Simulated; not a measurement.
# Bilayer GeSe in a field along the normal: induced dipole (PBEsol)

A gate puts a field across bilayer GeSe. How large is the induced dipole, and what happens to the gap?

All values are computed: unnamed code, PBEsol, plane waves, no spin–orbit coupling; sawtooth field with a dipole correction, atoms held at their zero-field places, cell area 16.73 Å². The field is the one in the vacuum. Energy changes count from the zero-field run.

| field (V/Å) | dipole (e·Å) | energy change (meV) | gap on the path (eV) |
| --- | --- | --- | --- |
| 0.05 | 0.047 | -1.2 | 0.82 |
| 0.1 | 0.093 | -4.7 | 0.82 |
| 0.2 | 0.187 | -18.7 | 0.81 |
| 0.3 | ? | ? | ? |
| 0.4 | 0.374 | -74.7 | 0.79 |

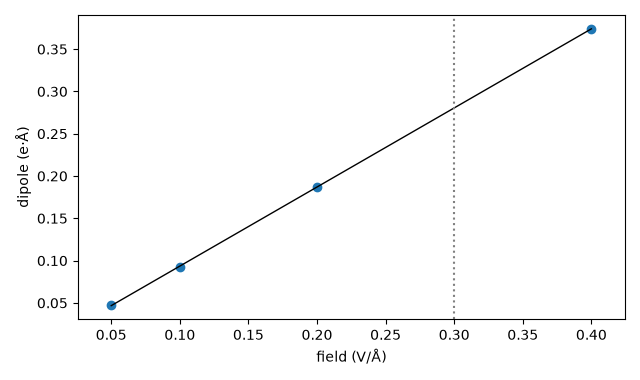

The shown rows (points), the fit (line) and the place of the withheld row (dotted).

**Fit.** A least-squares line through the shown values, as rounded, is dipole = 0.000 + 0.935 × field (V/Å); it misses them by 0.001 e·Å at most. The fit misses the rows by 0.000 e·Å on average, and their plain mean by 0.105 e·Å, so the fit does better. The slope is the electronic polarisability of the cell, α = 0.935 e·Å²/V. It also sets the energy, −αF²/2 for a sheet without a dipole of its own: -74.8 meV at 0.4 V/Å. From the weakest to the strongest field the gap on the path changes by -0.03 eV.

**The withheld row.** The prediction is 0.000 + 0.935 × (0.3) = 0.281 e·Å. The run gave dipole 0.280 e·Å, energy change -42.0 meV, gap on the path 0.80 eV. The miss in dipole is -0.001 e·Å, within the scatter of the fitted rows. The mean of the shown rows would have missed by +0.105 e·Å.

Ions don't move, so the lattice part of the screening is missing; semilocal functionals overestimate polarisabilities somewhat.

Wall times in the study that this comes from, which may hold more runs than are used here (GeSe, 8 atoms, cutoff 420 eV), all on 4 threads of Intel Xeon at 2.50GHz (Skylake/Cascade Lake), shared host:

| run | level | k-mesh | runs | wall time |
| --- | --- | --- | --- | --- |
| relaxation of atoms | PBEsol+D3(BJ) | 6×6×1 | 1 | 69 s |
| SCF, states at listed k-points and DOS | PBEsol | 8×6×1 | 1 | 44 s |
| SCF and bands | PBEsol | 8×6×1 | 5 | 73 to 78 s each |
